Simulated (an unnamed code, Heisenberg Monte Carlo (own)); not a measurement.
**Eu2H6Ru: checking a spin model with pencil and paper**

The couplings of Eu2H6Ru come from one DFT run. What ordering temperature do they give in mean field, and can the program's values be reproduced by hand?

Main program and level: unnamed code; PBEsol with U = 4.8 eV on Eu f; plane-wave spin-polarised DFT, collinear, default PAW files, exchange couplings from one run's states.

In doubt: couplings from runs with rigid moments are approximate, which bears on exchange couplings and what follows from them.

### 1. Set-up

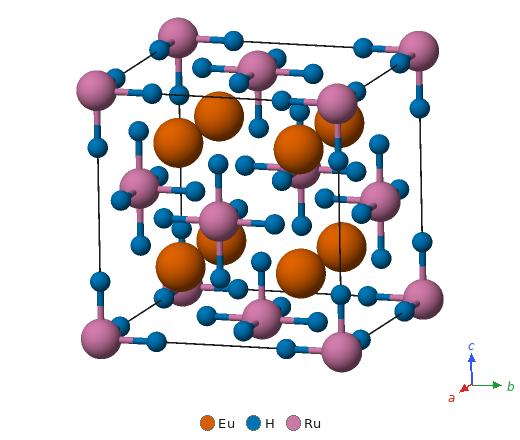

Start, viewed slightly off an axis; europium orange, hydrogen blue, ruthenium pink. This picture shows the conventional cell, with its axes. Some periodic images of atoms are drawn too.

### 2. What the run gave

Input file input.yaml:

```yaml
crystal:
  lattice:
    - [0.0, 3.73967069, 3.73967069]
    - [3.73967069, 0.0, 3.73967069]
    - [3.73967069, 3.73967069, 0.0]
  atoms:
    - { symbol: Eu, position: [0.75, 0.75, 0.75], spin: 6.8 }
    - { symbol: Eu, position: [0.25, 0.25, 0.25], spin: 6.8 }
    - { symbol: H, position: [0.76974252, 0.76974252, 0.23025748] }
    - { symbol: H, position: [0.23025748, 0.76974252, 0.23025748] }
    - { symbol: H, position: [0.76974252, 0.23025748, 0.23025748] }
    - { symbol: H, position: [0.23025748, 0.23025748, 0.76974252] }
    - { symbol: H, position: [0.76974252, 0.23025748, 0.76974252] }
    - { symbol: H, position: [0.23025748, 0.76974252, 0.76974252] }
    - { symbol: Ru, position: [0.0, 0.0, 0.0] }
magnetization:
  spin_polarized: true
kpoints:
  mp_grid: { grid: [10, 10, 10] }
  band_path:
    path:
      - [0.0, 0.0, 0.0]
      - [0.5, 0.0, 0.5]
      - [0.625, 0.25, 0.625]
      - [0.375, 0.375, 0.75]
      - [0.0, 0.0, 0.0]
      - [0.5, 0.5, 0.5]
      - [0.5, 0.25, 0.75]
    npoints: 11
hamiltonian:
  xc: pbesol
  hubbard: { sites: [{ species: Eu, l: f, u_eff: 4.8 }] }
scf:
  occupations: { method: fermi_dirac, width: 0.05 }
  lower_state_search: "off"
output:
  write_bands: true
  eigenstates:
    nscf_kmesh: { grid: [10, 10, 10] }
    top_band: c84
    exchange_couplings: { magnetic: [{ species: Eu }], moments: constrained }
checkpoint:
  read: ground.run
```

On the command line:

```bash
dft run input.yaml --threads 4 --pin off --max-ram 15360MiB --backend cpu --events-out ev --progress --plain --runs-dir out
```

Numbers of over 12 decimals in the logs are rounded to 6 here.

What it wrote:

```text
[...]
k-point 0 ↑: bands = [... 24 lower, 9.0229, 9.0794, 9.0794, 9.0794, 9.0817, 9.0817, 9.0817, 9.1516, ... 12 higher]
  k-point 1 ↑: bands = [... 24 lower, 9.0369, 9.0691, 9.0740, 9.0740, 9.0930, 9.0930, 9.0999, 9.1488, ... 12 higher]
  k-point 2 ↑: bands = [... 24 lower, 9.0609, 9.0615, 9.0721, 9.0721, 9.1060, 9.1196, 9.1196, 9.1404, ... 12 higher]
  k-point 46 ↓: bands = [... 24 lower, 13.0011, 14.3741, 14.8293, 15.5842, 16.1333, 16.1742, 16.1874, 16.7999, ... 12 higher]
Occupation matrices written to <dir>
[key lines of the parts left out:]
SCF converged after 2 iterations
Magnetization: 14.0000 μB (35.0000 up, 21.0000 down)
Free energy (F): -23244.333154 eV
Fermi energy:    10.174165 eV
```

Wall time 11 min (4 threads of Arm Neoverse V2, shared host); peak memory 3.9 GiB; 45 min of CPU time.

This run about the ferromagnetic state, at constrained moments, gave the couplings below. The convention is E = −Σ J_ij e_i·e_j over ordered pairs of unit vectors, so every pair counts twice and J > 0 favours parallel moments. The Eu atoms that carry the moments see the same couplings, so one of them stands for all; s is +1 for neighbours whose moment is parallel in this state and −1 for opposed ones.

| distance (Å) | neighbours z | s | J (meV) |
| --- | --- | --- | --- |
| 3.74 | 6 | +1 | 0.978 |
| 5.29 | 12 | +1 | 0.16 |
| 6.48 | 4 | +1 | 0.153 |
| 6.48 | 4 | +1 | -0.00858 |

Shells beyond 6.48 Å are left out: from this cut on the running sum stays, over the next shells, within 2.5 % of the sum out to 11.2 Å, so closeness to the program's value is partly built in; the exercise shows the formula.

### 3. Mean-field temperature

In mean field each spin sees h = 2 J₀ m along its own direction, with J₀ = Σ z s J (the 2 comes from counting each pair twice). For classical unit spins m = coth x − 1/x with x = h/k_BT, which is x/3 for small x, so order sets in at k_BT = 2 J₀/3.

| distance (Å) | z × s × J | term (meV) | running J₀ (meV) | 2 J₀/3k_B (K) |
| --- | --- | --- | --- | --- |
| 3.74 | 6 × (+1) × (0.978) | 5.87 | 5.87 | 45.4 |
| 5.29 | 12 × (+1) × (0.16) | 1.92 | 7.79 | 60.3 |
| 6.48 | 4 × (+1) × (0.153) | 0.612 | 8.4 | 65.0 |
| 6.48 | 4 × (+1) × (-0.00858) | -0.0343 | 8.37 | 64.7 |

With k_B = 0.08617 meV/K: T = 2 × 8.366 / (3 × 0.08617) = 64.7 K. The program, summing all shells, gives 64.7 K.

### 4. Energies of other orders

The energy of a collinear order is −Σ z s J a spin, with the signs s of that order. Summed by program over every pair out to 11.2 Å, against the free energies of self-consistent runs at a smearing of 0.05 eV (meV a magnetic atom, above «ferro ++»; q in fractions of the reciprocal vectors of the smallest cell):

| typed order | from the couplings | self-consistent | largest moment (μB) |
| --- | --- | --- | --- |
| antiferro +− | 12.9 | 12.0 | 6.77 |

### 5. Results

* J₀ from the table: 8.37 meV
* mean-field temperature by hand: 64.7 K
* mean-field temperature of the program: 64.7 K

The table gives J₀ = 8.37 meV and a mean-field temperature of 64.7 K, 0.034 % from the program's value. Summed by distance, the neighbours at 3.74 Å support the order most, with 5.87 meV. The couplings miss the energies of the other orders by up to 8 %; leaving out the last 1 Å of pairs moves the sums by under 0.01 meV. Fluctuations lower the estimate: 49.1 K by Tyablikov, 49.0 K by Monte Carlo (own code), smoothed heat-capacity peak and 54.6 K by its susceptibility peak, against 64.7 K in mean field.

Caveats: In sibling runs with other settings (the kind of rotation and the Hubbard U; 7 of 7 at rigid moments) the mean-field temperature, where this order stays the lowest by its couplings, runs from 26.7 to 79.2 K. This exercise is set only for crystals whose listed pairs give the program's mean-field value within 4 %, so that agreement is no test of the method. Temperatures are for classical spins of fixed length. Couplings of f moments are uncertain: rigid ones can be several times the constrained ones, and both can miss. The cell is a computed entry of a database, at its computed volume; whether it is the phase that this substance takes at low temperature was not checked, so the results belong to this structure alone. The program's own search for lower states was off in the run that this rests on. The 4f shell is half filled, so it carries no orbital moment to first order.

[Logs and program files are shortened in this print: banners, set-up blocks, solver, clock and traceback lines can be left out without a mark of their own.]

[Logs are printed without paths, hosts, clocks, repeated set-up lines and the standing remarks that a program may print on its own settings, such as how far it seeks lower states.]

[Hosts, paths, dates, database ids (printed as entryN), source tags and the programs' standing remarks are cut or masked in the printed files.]

[Where a cell is said to come from a database of computed structures, the database is the Materials Project.]
